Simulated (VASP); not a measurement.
# Gap of ZrSe2, level by level, part 6 of 6

Which functional reproduces the measured band gap of ZrSe2, and what does it cost? LASPH is on for some levels and off for others; the table marks which. The start is a computed cell from the Materials Project.

VASP 6.6.1, plane waves and PAW; the level of theory is named at each step.

So far, least gap on mesh and path (eV): step 2 (bands, level LDA, k 4×4×2) 0.289; step 7 (bands, level HSE06, k 4×4×2) 1.14; step 9 (bands, level PBE-EpsX, k 4×4×2) 0.762; step 10 (bands, level B3LYP, k 4×4×2) 1.56; step 11 (bands, level HSE03, k 4×4×2) 0.951.

## 12. Bands with PBE + SOC

This step: PBE, spin-orbit coupling; plane waves and PAW (Zr_sv, Se) (VASP 6.6.1).

Spin-orbit coupling needs spinors and the noncollinear program, where each band holds one electron.

Input file INCAR:

```
SYSTEM = ZrSe2
PREC = Accurate
ENCUT = 400
EDIFF = 1E-06
NELM = 100
ISMEAR = 0
SIGMA = 0.02
LREAL = .FALSE.
ALGO = Normal
GGA = PE
LNONCOLLINEAR = .TRUE.
MAGMOM = 0 0 0 0 0 0 0 0 0
NBANDS = 36
GGA_COMPAT = .FALSE.
LASPH = .TRUE.
LSORBIT = .TRUE.
LMAXMIX = 4
LORBIT = 11
LWAVE = .FALSE.
LCHARG = .FALSE.
KPAR = 4
```

Input file POSCAR:

```
ZrSe2
1.0
    3.8111525102      0.0000000000      0.0000000000
   -1.9055762551      3.3005548915      0.0000000000
    0.0000000000      0.0000000000      6.3999068900
Zr Se
1 2
Direct
    0.0000000000      0.0000000000      0.0000000000
    0.6666666700      0.3333333300      0.7558824100
    0.3333333300      0.6666666700      0.2441175900
```

Input file KPOINTS:

```
Automatic mesh
0
Gamma
5 5 3
0 0 0
```

Input file KPOINTS_OPT:

```
Line mode
16
Line-mode
Reciprocal
  0.00000000   0.00000000   0.00000000 GAMMA
  0.50000000   0.00000000   0.00000000 M

  0.50000000   0.00000000   0.00000000 M
  0.33333333   0.33333333   0.00000000 K

  0.33333333   0.33333333   0.00000000 K
  0.00000000   0.00000000   0.00000000 GAMMA

  0.00000000   0.00000000   0.00000000 GAMMA
  0.00000000   0.00000000   0.50000000 A

  0.00000000   0.00000000   0.50000000 A
  0.50000000   0.00000000   0.50000000 L

  0.50000000   0.00000000   0.50000000 L
  0.33333333   0.33333333   0.50000000 H

  0.33333333   0.33333333   0.50000000 H
  0.00000000   0.00000000   0.50000000 A

  0.50000000   0.00000000   0.50000000 L
  0.50000000   0.00000000   0.00000000 M

  0.33333333   0.33333333   0.00000000 K
  0.33333333   0.33333333   0.50000000 H
```

Potentials, in the order of the species: Zr_sv and Se (PBE family, release 64).

Run with:

```console
$ mpirun -np 4 vasp_ncl
```

Numbers of over 12 decimals in the logs are rounded to 6 here.

The program printed:

```text
[... set-up lines as in an earlier step ...]
 entering main loop
       N       E                     dE             d eps       ncg     rms          rms(c)
DAV:   1     0.156673432842E+03    0.15667E+03   -0.96363E+03   888   0.987E+02
DAV:   2    -0.876146588146E+01   -0.16543E+03   -0.15762E+03  1084   0.269E+02
DAV:   3    -0.206258013415E+02   -0.11864E+02   -0.11740E+02  1264   0.613E+01
DAV:   4    -0.213436304507E+02   -0.71783E+00   -0.71540E+00  1312   0.118E+01
[...]
DAV:  13    -0.196588324209E+02   -0.84728E-05   -0.12699E-05   940   0.208E-02    0.641E-03
DAV:  14    -0.196588336770E+02   -0.12560E-05   -0.86342E-07   852   0.572E-03    0.383E-03
DAV:  15    -0.196588341504E+02   -0.47340E-06   -0.38740E-07   680   0.361E-03
   1 F= -.19658834E+02 E0= -.19658834E+02  d E =-.123428E-12  mag=     0.0000     0.0000     0.0000
 Start KPOINTS_OPT (optional k-point list driver)
k-point batch [1-12\144]
       N       E                     dE             ncg
DAV:   1    -0.775771630800E+03   -0.28957E+04      896
DAV:   2    -0.279219266382E+04   -0.20164E+04     1072
DAV:   3    -0.294489348723E+04   -0.15270E+03     1212
DAV:   4    -0.295648028626E+04   -0.11587E+02     1344
DAV:   5    -0.295677476559E+04   -0.29448E+00     1164
DAV:   6    -0.295677857152E+04   -0.38059E-02     1276
DAV:   7    -0.295677871010E+04   -0.13859E-03     1180
DAV:   8    -0.295677871207E+04   -0.19703E-05     1168
DAV:   9    -0.295677871211E+04   -0.34307E-07      712
[...]
k-point batch [133-144\144]
       N       E                     dE             ncg
DAV:   1    -0.111406267237E+04   -0.10021E+05      936
DAV:   2    -0.290250543141E+04   -0.17884E+04     1032
DAV:   3    -0.303587517999E+04   -0.13337E+03     1348
DAV:   4    -0.304187139421E+04   -0.59962E+01     1220
DAV:   5    -0.304203091460E+04   -0.15952E+00     1212
DAV:   6    -0.304203247050E+04   -0.15559E-02     1124
DAV:   7    -0.304203251115E+04   -0.40647E-04     1244
DAV:   8    -0.304203251190E+04   -0.74912E-06      908
```

Wall time 77 s (4 MPI ranks of Intel Xeon 6975P-C (Granite Rapids), shared host); peak memory 1.3 GiB; 5 min of CPU time.

From OUTCAR (step 12):

```text
  Total        0.2758115      0.2758115      0.6103534     -0.0000000      0.0000000      0.0000000
  in kB        5.4891613      5.4891613     12.1471673     -0.0000000      0.0000000      0.0000000
  external PRESSURE =       7.7084966 kB  Pullay stress =       0.0000000 kB

 POSITION                                       TOTAL-FORCE (eV/Angst)
 -----------------------------------------------------------------------------------
      0.00000      0.00000      0.00000         0.000000      0.000000      0.000000
      1.90558      1.10018      4.83758         0.000000     -0.000000     -0.115739
     -0.00000      2.20037      1.56233        -0.000000      0.000000      0.115739
 -----------------------------------------------------------------------------------
    total drift:                                0.000000      0.000000      0.000000

  FREE ENERGIE OF THE ION-ELECTRON SYSTEM (eV)
  ---------------------------------------------------
  free  energy   TOTEN  =       -19.6588341504 eV

  energy  without entropy=      -19.6588341504  energy(sigma->0) =      -19.65883415

 magnetization (x)
# of ion       s       p       d       tot
------------------------------------------
    1       -0.000   0.000   0.000  -0.000
    2        0.000  -0.000   0.000  -0.000
    3        0.000   0.000   0.000   0.000
--------------------------------------------------
tot          0.000   0.000   0.000   0.000

 magnetization (y)
# of ion       s       p       d       tot
------------------------------------------
    1        0.000   0.000   0.000   0.000
    2       -0.000   0.000   0.000  -0.000
    3       -0.000   0.000   0.000  -0.000
--------------------------------------------------
tot         -0.000   0.000   0.000  -0.000

 magnetization (z)
# of ion       s       p       d       tot
------------------------------------------
    1        0.000   0.000  -0.000   0.000
    2        0.000   0.000   0.000   0.000
    3        0.000   0.000   0.000   0.000
--------------------------------------------------
tot          0.000   0.000  -0.000   0.000

[... 1 part as in an earlier step ...]

[... 2 further parts left out ...]
[key lines of the parts left out:]
E-fermi :   4.2152
```

LASPH is switched on together with spin-orbit coupling, so the change from the scalar run holds both.

The electronic bands at the labelled points (eV, zero at the valence-band top; v1 is the highest filled band, c1 the lowest empty one):

| point | v4 | v3 | v2 | v1 | c1 | c2 | c3 | c4 |
| --- | --- | --- | --- | --- | --- | --- | --- | --- |
| Γ | -0.08 | -0.08 | 0.00 | 0.00 | 0.92 | 0.92 | 0.93 | 0.93 |
| M | -2.12 | -2.12 | -1.36 | -1.36 | 0.45 | 0.45 | 2.36 | 2.36 |
| K | -2.35 | -2.35 | -1.88 | -1.88 | 1.58 | 1.58 | 2.38 | 2.38 |
| Γ | -0.08 | -0.08 | 0.00 | 0.00 | 0.92 | 0.92 | 0.93 | 0.93 |
| A | -0.41 | -0.41 | -0.12 | -0.12 | 0.91 | 0.91 | 0.91 | 0.91 |
| L | -1.32 | -1.32 | -1.02 | -1.02 | 0.26 | 0.26 | 2.36 | 2.36 |
| H | -2.13 | -2.13 | -2.09 | -2.09 | 1.63 | 1.63 | 2.05 | 2.05 |
| A | -0.41 | -0.41 | -0.12 | -0.12 | 0.91 | 0.91 | 0.91 | 0.91 |
| jump to L | -1.32 | -1.32 | -1.02 | -1.02 | 0.26 | 0.26 | 2.36 | 2.36 |
| M | -2.12 | -2.12 | -1.36 | -1.36 | 0.45 | 0.45 | 2.36 | 2.36 |
| jump to K | -2.35 | -2.35 | -1.88 | -1.88 | 1.58 | 1.58 | 2.38 | 2.38 |
| H | -2.13 | -2.13 | -2.09 | -2.09 | 1.63 | 1.63 | 2.05 | 2.05 |

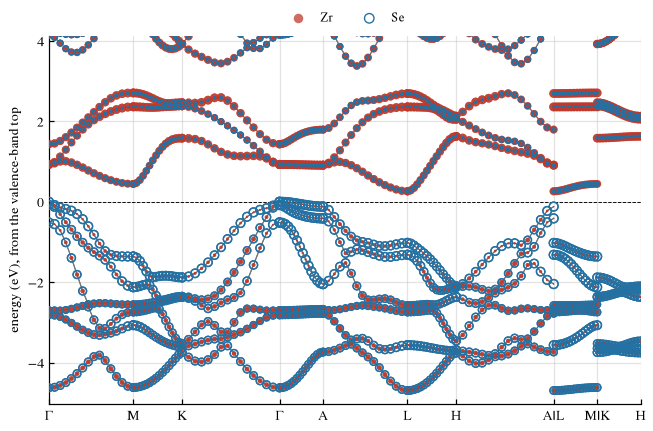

Electronic bands along the path; dots are coloured as in the legend, and their area grows with the weight.

The gap is 0.26 eV, indirect, from Γ to L. Against PBE that is -0.13 eV, on another mesh; this run took 5.2 times the core time. The gap lies -0.94 eV from the measured 1.20 eV.

## 13. The ladder as a table

This step: ladder of functionals on one cell; plane waves and PAW (VASP 6.6.1).

This step runs nothing: it gathers the runs above.

A gap of 0 means none; cost is the wall time of each run, as given at its step, times its ranks, without the set-up around it; LASPH differs between rows, which moves results and costs too. Results by level, by row:

| level | gap (eV) | least direct gap (eV) | pressure (GPa) | cost (core minutes) | LASPH |
| --- | --- | --- | --- | --- | --- |
| LDA | 0.289 | 0.959 | -3.52 | 0.853 | off |
| PBEsol | 0.33 | 1.007 | -1.83 | 1.17 | off |
| PBE | 0.391 | 1.054 | 1.02 | 0.987 | off |
| TB-mBJ | 0.906 | 1.481 | - | 2.73 | on |
| HSE06 | 1.136 | 1.893 | - | 6.73 | on |
| PBE-EpsX | 0.762 | 1.451 | - | 6.73 | on |
| B3LYP | 1.563 | 2.251 | - | 7.8 | on |
| HSE03 | 0.951 | 1.699 | - | 7.95 | on |
| PBE + SOC | 0.263 | 0.924 | 0.77 | 5.13 | on |

## 14. Outcome

```
gap, LDA       : 0.289 eV
gap, PBEsol    : 0.330 eV
gap, PBE       : 0.391 eV
gap, TB-mBJ    : 0.906 eV
gap, HSE06     : 1.14 eV
gap, PBE-EpsX  : 0.762 eV
gap, B3LYP     : 1.56 eV
gap, HSE03     : 0.951 eV
gap, PBE + SOC : 0.263 eV
```

**Reading.** For ZrSe2, without spin-orbit coupling, the functional decides between a gap of 0.289 eV (LDA) and 1.56 eV (B3LYP), while across these levels the cost spans a factor of 9.3. The cheapest level whose gap lies within 0.15 eV of experiment (a bound picked here) is HSE06, at 6.7 core minutes. The measured gap holds spin-orbit coupling, which only the runs so named include; it raises a p-like valence top, so a match without it is partly luck. In most such crystals zero-point and thermal motion narrow the gap, so the static value to match lies above the measured one, and levels a little over it fare better than the table shows. HSE06 moves the gap by +0.75 eV from PBE, at about 6.8 times the core time, though on fewer points of the path. Spin-orbit coupling changes the PBE gap by -0.13 eV (the two runs use different meshes). Adding the spin-orbit shift of PBE (-0.13 eV) to levels run without it gives estimates of 0.78 eV for TB-mBJ, 1.01 eV for HSE06, 0.63 eV for PBE-EpsX and 1.43 eV for B3LYP; the shift need not carry over unchanged. TB-mBJ lands -0.23 eV from HSE06 at 41 % of its cost. All levels use one geometry, and one mesh but for spin-orbit runs, kept coarse to afford the hybrids, so no gap here is fully converged. Costs come from a shared host, and the hybrids use PRECFOCK = Fast. These are single-particle gaps of a static lattice, without excitons or temperature. LASPH is on for some levels and off for others, so differences between them are not the functional's alone. The spin-orbit shifts include the switch to LASPH.

Calculation against experiment:

| quantity | measured | PBEsol | PBE | TB-mBJ | HSE06 | PBE + spin-orbit | HSE06 plus the spin-orbit shift of PBE | B3LYP plus the spin-orbit shift of PBE |
| --- | --- | --- | --- | --- | --- | --- | --- | --- |
| band gap (least gap) (eV) | 1.2 | 0.33 (-0.87 eV) | 0.39 (-0.81 eV) | 0.91 (-0.29 eV) | 1.14 (-0.06 eV) | 0.26 (-0.94 eV) | 1.01 (-0.19 eV) | 1.43 (+0.23 eV) |

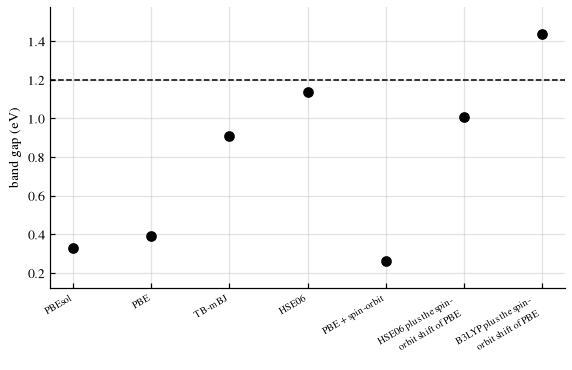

The band gap by level; the dashed line is the measured value.

Measured values from arxiv:2210.12074 (2022).

**Verdict.** For the band gap, of the levels listed nearest comes HSE06 (-0.06 eV, good agreement) and farthest PBE + spin-orbit (-0.94 eV, a clear miss). Zero-point and thermal motion shift the measured gap. No cell relaxation is part of this session.

[Lines on the potential files, build, host, timing and source positions are cut from VASP's logs without a mark.]

[Logs are printed without paths, hosts, clocks, repeated set-up lines and the standing remarks that a program may print on its own settings, such as how far it seeks lower states.]

[Hosts, paths, dates, database ids (printed as entryN), source tags and the programs' standing remarks are cut or masked in the printed files.]

[A measured line is paired with the nearest computed mode of its activity, which favours agreement.]

[In band tables of VASP the shares of atoms and orbitals are scaled to a sum of 1 inside the atoms' spheres.]
